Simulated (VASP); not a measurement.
# Band-edge properties of BaS, part 7 of 8

Wanted: where the band edges of BaS lie, how heavy the carriers are and how strain moves the gap. The start is a cell from a database of measured crystal structures.

VASP 6.6.1, plane waves and PAW; the level of theory is named at each step.

So far, least gap on mesh and path (eV): step 3 (bands on a dense mesh, PBE) 2.11; step 5 (bands with spin-orbit coupling, PBE, spin-orbit coupling) 2.06; step 8 (bands on the mesh of the strain series, PBE) 2.11; step 10 (bands of the strained cell, strain hydrostatic -0.5 %, PBE) 2.08; step 14 (bands of the strained cell, strain along x -0.5 %, PBE) 2.08.

## (16) Bands of the strained cell, strain along x 0.5 %

Level of this step: PBE; plane waves and PAW (Ba_sv, S) (VASP).

File INCAR:

```
SYSTEM = BaS
PREC = Accurate
ENCUT = 400
EDIFF = 1E-06
NELM = 100
ISMEAR = 0
SIGMA = 0.02
LREAL = .FALSE.
ALGO = Normal
GGA = PE
NBANDS = 20
LORBIT = 11
LWAVE = .FALSE.
LCHARG = .FALSE.
KPAR = 4
ISIF = 2
```

File POSCAR:

```
BaS
1.0
    0.0000000000      3.1937500000      3.1937500000
    3.2097187500      0.0000000000      3.1937500000
    3.2097187500      3.1937500000      0.0000000000
Ba S
1 1
Direct
    0.0000000000      0.0000000000      0.0000000000
    0.5000000000      0.5000000000      0.5000000000
```

File KPOINTS:

```
Automatic mesh
0
Gamma
8 8 8
0 0 0
```

File KPOINTS_OPT:

```
Line mode
16
Line-mode
Reciprocal
  0.00000000   0.00000000   0.00000000 GAMMA
  0.50000000   0.00000000   0.50000000 X

  0.50000000   0.00000000   0.50000000 X
  0.25248137  -0.24751863   0.50000000 Y

  0.25248137  -0.24751863   0.50000000 Y
  0.00000000  -0.37375931   0.37375931 S

  0.00000000  -0.37375931   0.37375931 S
  0.00000000   0.00000000   0.00000000 GAMMA

  0.00000000   0.00000000   0.00000000 GAMMA
  0.00000000   0.50000000   0.50000000 Z

  0.00000000   0.50000000   0.50000000 Z
  0.00000000   0.37375931   0.62624069 S1

  0.00000000   0.37375931   0.62624069 S1
  0.00000000   0.00000000   0.50000000 N

  0.00000000   0.00000000   0.50000000 N
  0.50000000   0.25000000   0.75000000 P

  0.50000000   0.25000000   0.75000000 P
  0.25248137   0.50000000   0.75248137 Y1

  0.25248137   0.50000000   0.75248137 Y1
  0.00000000   0.50000000   0.50000000 Z

  0.50000000   0.00000000   0.50000000 X
  0.50000000   0.25000000   0.75000000 P
```

Potentials, in the order of the species: Ba_sv and S (PBE family, release 64).

The run is started by

```bash
mpirun -np 4 vasp_std
```

The log of the run:

```text
[... set-up lines as in an earlier step ...]
 entering main loop
       N       E                     dE             d eps       ncg     rms          rms(c)
DAV:   1     0.659408839438E+02    0.65941E+02   -0.55612E+03  2360   0.559E+02
DAV:   2    -0.713724932271E+01   -0.73078E+02   -0.66732E+02  3140   0.133E+02
DAV:   3    -0.106138259776E+02   -0.34766E+01   -0.34480E+01  3088   0.270E+01
DAV:   4    -0.106681286440E+02   -0.54303E-01   -0.54274E-01  2972   0.349E+00
[...]
DAV:  11    -0.101863544109E+02   -0.19750E-04   -0.48019E-05  2980   0.334E-02    0.971E-03
DAV:  12    -0.101863570270E+02   -0.26161E-05   -0.39264E-06  2652   0.963E-03    0.581E-03
DAV:  13    -0.101863573344E+02   -0.30741E-06   -0.13303E-06  2652   0.548E-03
   1 F= -.10186357E+02 E0= -.10186357E+02  d E =-.333498E-22
 Start KPOINTS_OPT (optional k-point list driver)
k-point batch [1-59\176]
       N       E                     dE             ncg
DAV:   1    -0.276820949217E+04   -0.24737E+05     2360
DAV:   2    -0.694204974563E+04   -0.41738E+04     3068
DAV:   3    -0.714580440282E+04   -0.20375E+03     3088
DAV:   4    -0.714928154247E+04   -0.34771E+01     2948
DAV:   5    -0.714937543993E+04   -0.93897E-01     2976
DAV:   6    -0.714937833670E+04   -0.28968E-02     2988
DAV:   7    -0.714937843608E+04   -0.99378E-04     2852
DAV:   8    -0.714937843964E+04   -0.35668E-05     2080
DAV:   9    -0.714937843987E+04   -0.22280E-06     1652
[...]
k-point batch [119-176\176]
       N       E                     dE             ncg
DAV:   1    -0.254682831779E+04   -0.29340E+05     2320
DAV:   2    -0.651194920382E+04   -0.39651E+04     3056
DAV:   3    -0.669640806826E+04   -0.18446E+03     3096
DAV:   4    -0.669909697903E+04   -0.26889E+01     2788
DAV:   5    -0.669916788649E+04   -0.70907E-01     2920
DAV:   6    -0.669917011880E+04   -0.22323E-02     2800
DAV:   7    -0.669917019722E+04   -0.78426E-04     2840
DAV:   8    -0.669917020003E+04   -0.28042E-05     1904
DAV:   9    -0.669917020027E+04   -0.24447E-06     1528
```

It took 16 s on 4 MPI ranks of Intel Xeon 6975P-C (Granite Rapids), shared host; peak memory 0.87 GiB; 61 s of CPU time.

From OUTCAR (step 16):

```text
  Total        0.3744169      0.5474488      0.5474488      0.0000000      0.0000000      0.0000000
  in kB        9.1615130     13.3953880     13.3953880      0.0000000      0.0000000      0.0000000
  external PRESSURE =      11.9840963 kB  Pullay stress =       0.0000000 kB

 POSITION                                       TOTAL-FORCE (eV/Angst)
 -----------------------------------------------------------------------------------
      0.00000      0.00000      0.00000        -0.000000      0.000000      0.000000
      3.20972      3.19375      3.19375         0.000000      0.000000      0.000000
 -----------------------------------------------------------------------------------
    total drift:                               -0.000000      0.000000      0.000000

  FREE ENERGIE OF THE ION-ELECTRON SYSTEM (eV)
  ---------------------------------------------------
  free  energy   TOTEN  =       -10.1863573344 eV

  energy  without entropy=      -10.1863573344  energy(sigma->0) =      -10.18635733

[... 2 parts as in an earlier step ...]

[... 1 further part left out ...]
[key lines of the parts left out:]
E-fermi :   1.5628
```

The electronic bands at the labelled points (eV, zero at the valence-band top; v1 is the highest filled band, c1 the lowest empty one):

| point | v3 | v2 | v1 | c1 | c2 | c3 | c4 |
| --- | --- | --- | --- | --- | --- | --- | --- |
| Γ | -0.02 | 0.00 | 0.00 | 3.57 | 3.84 | 3.87 | 3.87 |
| X | -0.53 | -0.16 | -0.14 | 2.11 | 5.91 | 6.00 | 7.44 |
| Y | -1.12 | -0.51 | -0.50 | 4.25 | 4.32 | 6.25 | 6.85 |
| S | -0.96 | -0.62 | -0.57 | 3.32 | 5.94 | 6.55 | 6.73 |
| Γ | -0.02 | 0.00 | 0.00 | 3.57 | 3.84 | 3.87 | 3.87 |
| Z | -0.55 | -0.14 | -0.14 | 2.11 | 5.91 | 5.99 | 7.46 |
| S1 | -0.96 | -0.62 | -0.57 | 3.32 | 5.94 | 6.55 | 6.73 |
| N | -1.93 | -1.08 | -1.08 | 5.52 | 5.67 | 6.28 | 6.29 |
| P | -1.11 | -0.49 | -0.49 | 4.25 | 4.25 | 6.29 | 6.87 |
| Y1 | -1.12 | -0.51 | -0.50 | 4.25 | 4.32 | 6.25 | 6.85 |
| Z | -0.55 | -0.14 | -0.14 | 2.11 | 5.91 | 5.99 | 7.46 |
| jump to X | -0.53 | -0.16 | -0.14 | 2.11 | 5.91 | 6.00 | 7.44 |
| P | -1.11 | -0.49 | -0.49 | 4.25 | 4.25 | 6.29 | 6.87 |

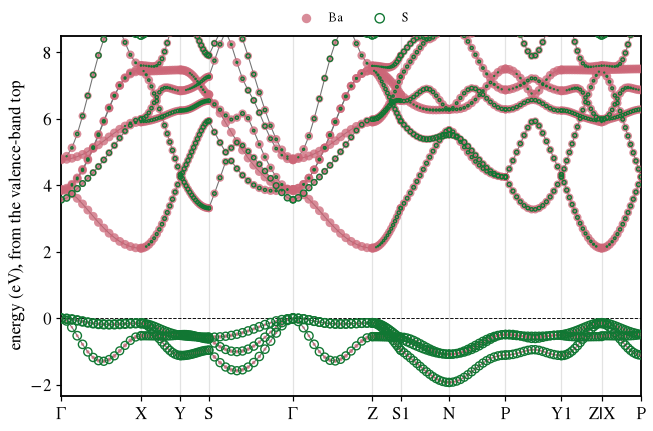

Electronic bands along the path; dots are coloured as in the legend, and their area grows with the weight.

The value for the least gap on mesh and path stays at 2.11 eV, as in step 8 (changed since: strain along x 0.5 %).

## (17) Deformation of the gap

This step: gap under strain, PBE; plane waves and PAW (VASP 6.6.1).

The slopes are differences of the gaps above.

Derived from the runs above.

Linear strain along the axis, or along all three; slopes differ where strain splits an edge or moves it to another point. Gap under strain:

```csv
strain,gap at -0.5 % (eV),gap unstrained (eV),gap at +0.5 % (eV),slope under compression (eV per unit strain),slope under tension (eV per unit strain)
hydrostatic,2.081,2.107,2.131,5.24,4.94
along x,2.084,2.107,2.109,4.48,0.38
```

## (18) Orbitals for bands with HSE06, ENCUT 400

This step: PBE; plane waves and PAW (Ba_sv, S) (VASP 6.6.1).

The hybrid starts from PBE orbitals, which saves many expensive cycles.

File INCAR:

```
SYSTEM = BaS
PREC = Accurate
ENCUT = 400
EDIFF = 1E-05
NELM = 100
ISMEAR = 0
SIGMA = 0.02
LREAL = .FALSE.
ALGO = Normal
GGA = PE
NBANDS = 14
LORBIT = 11
LWAVE = .TRUE.
LCHARG = .FALSE.
KPAR = 4
```

File POSCAR:

```
BaS
1.0
    0.0000000000      3.1937500000      3.1937500000
    3.1937500000      0.0000000000      3.1937500000
    3.1937500000      3.1937500000      0.0000000000
Ba S
1 1
Direct
    0.0000000000      0.0000000000      0.0000000000
    0.5000000000      0.5000000000      0.5000000000
```

File KPOINTS:

```
Automatic mesh
0
Gamma
4 4 4
0 0 0
```

The run is started by

```bash
mpirun -np 4 vasp_std
```

The log of the run:

```text
[... set-up lines as in an earlier step ...]
 entering main loop
       N       E                     dE             d eps       ncg     rms          rms(c)
DAV:   1     0.715059420811E+02    0.71506E+02   -0.61135E+03   224   0.820E+02
DAV:   2    -0.683862354944E+01   -0.78345E+02   -0.71886E+02   296   0.162E+02
DAV:   3    -0.105806563614E+02   -0.37420E+01   -0.37143E+01   274   0.377E+01
DAV:   4    -0.106623496744E+02   -0.81693E-01   -0.81666E-01   282   0.593E+00
DAV:   5    -0.106636462937E+02   -0.12966E-02   -0.12965E-02   300   0.582E-01    0.481E+00
DAV:   6    -0.101609984056E+02    0.50265E+00   -0.83357E-01   260   0.523E+00    0.330E+00
DAV:   7    -0.101642629248E+02   -0.32645E-02   -0.23959E-01   288   0.258E+00    0.216E+00
DAV:   8    -0.101755890573E+02   -0.11326E-01   -0.23109E-02   248   0.996E-01    0.381E-01
DAV:   9    -0.101779499623E+02   -0.23609E-02   -0.46396E-03   278   0.519E-01    0.157E-01
DAV:  10    -0.101787208946E+02   -0.77093E-03   -0.69471E-04   248   0.168E-01    0.561E-02
DAV:  11    -0.101788884746E+02   -0.16758E-03   -0.22705E-04   266   0.922E-02    0.137E-02
DAV:  12    -0.101788918233E+02   -0.33487E-05   -0.80596E-06   208   0.194E-02
   1 F= -.10178892E+02 E0= -.10178892E+02  d E =-.185596E-17
 writing wavefunctions
```

Wall time 2 s (4 MPI ranks); peak memory 0.6 GiB; 5.6 s of CPU time.

OUTCAR, selected parts (step 18):

```text
   k-points           NKPTS =      8   k-points in BZ     NKDIM =      8   number of bands    NBANDS=     14

   NELECT =      16.0000    total number of electrons

 E-fermi :   1.5766

 k-point     1 :       0.0000    0.0000    0.0000
  band No.  band energies     occupation
    ...
      4      -9.6773      2.00000
      5      -8.8986      2.00000
      6       1.4612      2.00000
      7       1.4612      2.00000
      8       1.4612      2.00000
      9       5.0542      0.00000
     10       5.3224      0.00000
     11       5.3224      0.00000
     12       5.3224      0.00000
     13       6.2492      0.00000
    ...

  Total        0.5931088      0.5931088      0.5931088      0.0000000      0.0000000      0.0000000
  in kB       14.5851940     14.5851940     14.5851940      0.0000000      0.0000000      0.0000000
  external PRESSURE =      14.5851940 kB  Pullay stress =       0.0000000 kB

  FREE ENERGIE OF THE ION-ELECTRON SYSTEM (eV)
  ---------------------------------------------------
  free  energy   TOTEN  =       -10.1788918233 eV

  energy  without entropy=      -10.1788918233  energy(sigma->0) =      -10.17889182

[... 7 parts as in an earlier step ...]

[... 10 further parts left out ...]
```

A gap read on the k-mesh alone can miss the band edges.

This step gave:

```
SCF cycles                     : 12
bands                          : 14
irreducible k-points           : 8
symmetry operations            : 48
free energy (TOTEN)            : -10.18 eV
Fermi energy                   : 1.577 eV
pressure                       : 1.459 GPa
gap on the k-mesh              : 2.100 eV
least direct gap on the k-mesh : 2.237 eV
```

At this level the gap is 2.10 eV on the k-mesh of the self-consistent run, which can miss the band edges.

## (19) Bands with HSE06, ENCUT 400

This step: HSE06; plane waves and PAW (Ba_sv, S) (VASP 6.6.1).

A quarter of screened exact exchange corrects much of the semilocal gap error; its cost forces a coarser mesh.

File INCAR:

```
SYSTEM = BaS
PREC = Accurate
ENCUT = 400
EDIFF = 1E-06
NELM = 100
ISMEAR = 0
SIGMA = 0.02
LREAL = .FALSE.
ALGO = Normal
LHFCALC = .TRUE.
AEXX = 0.25
GGA = PE
HFSCREEN = 0.2
LASPH = .TRUE.
NBANDS = 14
PRECFOCK = Fast
LORBIT = 11
LWAVE = .FALSE.
LCHARG = .FALSE.
KPAR = 4
ISIF = 2
```

POSCAR is that of step 18.

KPOINTS is that of step 18.

File KPOINTS_OPT:

```
Line mode
8
Line-mode
Reciprocal
  0.00000000   0.00000000   0.00000000 GAMMA
  0.50000000   0.00000000   0.50000000 X

  0.50000000   0.00000000   0.50000000 X
  0.50000000   0.25000000   0.75000000 W

  0.50000000   0.25000000   0.75000000 W
  0.37500000   0.37500000   0.75000000 K

  0.37500000   0.37500000   0.75000000 K
  0.00000000   0.00000000   0.00000000 GAMMA

  0.00000000   0.00000000   0.00000000 GAMMA
  0.50000000   0.50000000   0.50000000 L

  0.50000000   0.50000000   0.50000000 L
  0.62500000   0.25000000   0.62500000 U

  0.62500000   0.25000000   0.62500000 U
  0.50000000   0.25000000   0.75000000 W

  0.50000000   0.25000000   0.75000000 W
  0.50000000   0.50000000   0.50000000 L

  0.50000000   0.50000000   0.50000000 L
  0.37500000   0.37500000   0.75000000 K

  0.62500000   0.25000000   0.62500000 U
  0.50000000   0.00000000   0.50000000 X
```

The run starts from files that an earlier step left in the folder.

The run is started by

```bash
mpirun -np 4 vasp_std
```

The log of the run:

```text
[banner, memory and clock lines left out]
running    4 mpi-ranks, on    1 nodes
[...]
LDA part: xc-table for (Slater+PW92), standard interpolation
 found WAVECAR, reading the header
 POSCAR, INCAR and KPOINTS ok, starting setup
[...]
reading WAVECAR
 the WAVECAR file was read successfully
 initial charge from wavefunction
 entering main loop
       N       E                     dE             d eps       ncg     rms          rms(c)
DAV:   1    -0.115601528533E+02   -0.11560E+02   -0.14741E-01   236   0.341E+00    0.108E+00
DAV:   2    -0.115622941810E+02   -0.21413E-02   -0.16626E-02   286   0.791E-01    0.658E-01
DAV:   3    -0.115614768732E+02    0.81731E-03   -0.11656E-03   254   0.255E-01    0.414E-01
DAV:   4    -0.115613374816E+02    0.13939E-03   -0.34718E-04   248   0.128E-01    0.270E-01
DAV:   5    -0.115612879951E+02    0.49487E-04   -0.59428E-05   276   0.513E-02    0.160E-01
DAV:   6    -0.115612693269E+02    0.18668E-04   -0.14190E-05   254   0.263E-02    0.842E-02
DAV:   7    -0.115612640725E+02    0.52543E-05   -0.49031E-06   266   0.158E-02    0.403E-02
DAV:   8    -0.115612626318E+02    0.14408E-05   -0.13216E-06   190   0.923E-03    0.196E-02
DAV:   9    -0.115612622754E+02    0.35636E-06   -0.57282E-07   160   0.623E-03
   1 F= -.11561262E+02 E0= -.11561262E+02  d E =-.125156E-20
 Start KPOINTS_OPT (optional k-point list driver)
k-point batch [1-8\80]
       N       E                     dE             ncg
DAV:   1    -0.362653281590E+03   -0.21666E+04      224
DAV:   2    -0.104355046132E+04   -0.68090E+03      278
DAV:   3    -0.111443605754E+04   -0.70886E+02      322
DAV:   4    -0.111586893758E+04   -0.14329E+01      288
DAV:   5    -0.111588797781E+04   -0.19040E-01      322
DAV:   6    -0.111588828384E+04   -0.30603E-03      298
DAV:   7    -0.111588828996E+04   -0.61201E-05      248
DAV:   8    -0.111588829014E+04   -0.18641E-06      190
k-point batch [9-16\80]
|                     _     ____    _    _    _____     _                     |
|                    | |   |  _ \  | |  | |  / ____|   | |                    |
|                    | |   | |_) | | |  | | | |  __    | |                    |
|                    |_|   |  _ <  | |  | | | | |_ |   |_|                    |
|                     _    | |_) | | |__| | | |__| |    _                     |
|                    (_)   |____/   \____/   \_____|   (_)                    |
|                                                                             |
|                                                                             |
|     internal error in CHECK_GEN_LAYOUT: G-vectors changed at ik:14 old:     |
|     1182 new: 1181                                                          |
|                                                                             |
|     If you are not a developer, you should not encounter this problem.      |
|     Please submit a bug report.                                             |
|                                                                             |

|                     _     ____    _    _    _____     _                     |
|                    | |   |  _ \  | |  | |  / ____|   | |                    |
|                    | |   | |_) | | |  | | | |  __    | |                    |
|                    |_|   |  _ <  | |  | | | | |_ |   |_|                    |
|                     _    | |_) | | |__| | | |__| |    _                     |
|                    (_)   |____/   \____/   \_____|   (_)                    |
|                                                                             |
|                                                                             |
|     internal error in CHECK_GEN_LAYOUT: G-vectors changed at ik:14 old:     |
|     1182 new: 1181                                                          |
|                                                                             |
|     If you are not a developer, you should not encounter this problem.      |
|     Please submit a bug report.                                             |
|                                                                             |

|                     _     ____    _    _    _____     _                     |
|                    | |   |  _ \  | |  | |  / ____|   | |                    |
|                    | |   | |_) | | |  | | | |  __    | |                    |
|                    |_|   |  _ <  | |  | | | | |_ |   |_|                    |
|                     _    | |_) | | |__| | | |__| |    _                     |
|                    (_)   |____/   \____/   \_____|   (_)                    |
|                                                                             |
|                                                                             |
|     internal error in CHECK_GEN_LAYOUT: G-vectors changed at ik:14 old:     |
|     1182 new: 1181                                                          |
|                                                                             |
|     If you are not a developer, you should not encounter this problem.      |
|     Please submit a bug report.                                             |
|                                                                             |

|                     _     ____    _    _    _____     _                     |
|                    | |   |  _ \  | |  | |  / ____|   | |                    |
|                    | |   | |_) | | |  | | | |  __    | |                    |
|                    |_|   |  _ <  | |  | | | | |_ |   |_|                    |
|                     _    | |_) | | |__| | | |__| |    _                     |
|                    (_)   |____/   \____/   \_____|   (_)                    |
|                                                                             |
|                                                                             |
|     internal error in CHECK_GEN_LAYOUT: G-vectors changed at ik:14 old:     |
|     1182 new: 1181                                                          |
|                                                                             |
|     If you are not a developer, you should not encounter this problem.      |
|     Please submit a bug report.                                             |
|                                                                             |

1
1
1
1
```

Elapsed: 23 s, on 4 MPI ranks.

The run ended with an error.

VASP's message: “internal error in CHECK_GEN_LAYOUT: G-vectors changed at ik:14 old: 1182 new: 1181”. No number of this run is used.

## (20) Orbitals for bands with HSE06, ENCUT 407

Against the failed run before it, this one has the cutoff, the threshold and the exact exchange changed.

This step: PBE; plane waves and PAW (Ba_sv, S) (VASP 6.6.1).

File INCAR:

```
SYSTEM = BaS
PREC = Accurate
ENCUT = 407
EDIFF = 1E-05
NELM = 100
ISMEAR = 0
SIGMA = 0.02
LREAL = .FALSE.
ALGO = Normal
GGA = PE
NBANDS = 14
LORBIT = 11
LWAVE = .TRUE.
LCHARG = .FALSE.
KPAR = 4
```

POSCAR is that of step 19.

KPOINTS is that of step 19.

The run is started by

```bash
mpirun -np 4 vasp_std
```

The log of the run:

```text
[... set-up lines as in an earlier step ...]
 entering main loop
       N       E                     dE             d eps       ncg     rms          rms(c)
DAV:   1     0.667165505276E+02    0.66717E+02   -0.59239E+03   224   0.816E+02
DAV:   2    -0.686413804114E+01   -0.73581E+02   -0.66388E+02   298   0.157E+02
DAV:   3    -0.105882895846E+02   -0.37242E+01   -0.36988E+01   298   0.369E+01
DAV:   4    -0.106611981305E+02   -0.72909E-01   -0.72899E-01   262   0.535E+00
[...]
DAV:  10    -0.101787681558E+02   -0.79236E-03   -0.71691E-04   248   0.171E-01    0.524E-02
DAV:  11    -0.101789129671E+02   -0.14481E-03   -0.18927E-04   254   0.837E-02    0.136E-02
DAV:  12    -0.101789161674E+02   -0.32003E-05   -0.66902E-06   208   0.183E-02
   1 F= -.10178916E+02 E0= -.10178916E+02  d E =-.171985E-17
 writing wavefunctions
```

Run time: 2 s. Hardware: 4 MPI ranks; peak memory 0.61 GiB; 5.6 s of CPU time.

Parts of OUTCAR (step 20):

```text
  Total        0.5926261      0.5926261      0.5926261     -0.0000000     -0.0000000      0.0000000
  in kB       14.5733238     14.5733238     14.5733238     -0.0000000     -0.0000000      0.0000000
  external PRESSURE =      14.5733238 kB  Pullay stress =       0.0000000 kB

  FREE ENERGIE OF THE ION-ELECTRON SYSTEM (eV)
  ---------------------------------------------------
  free  energy   TOTEN  =       -10.1789161674 eV

  energy  without entropy=      -10.1789161674  energy(sigma->0) =      -10.17891617

[... 2 parts as in an earlier step ...]

[... 2 further parts left out ...]
[key lines of the parts left out:]
E-fermi :   1.5767
```

This step gave:

| Property | Result |
| --- | --- |
| pressure | 1.457 GPa |

The run ends at a pressure of 1.46 GPa.

[end of part 7 of 8]

[Lines on the potential files, build, host, timing and source positions are cut from VASP's logs without a mark.]

[Logs are printed without paths, hosts, clocks, repeated set-up lines and the standing remarks that a program may print on its own settings, such as how far it seeks lower states.]

[Hosts, paths, dates, database ids (printed as entryN), source tags and the programs' standing remarks are cut or masked in the printed files.]

[In band tables of VASP the shares of atoms and orbitals are scaled to a sum of 1 inside the atoms' spheres.]
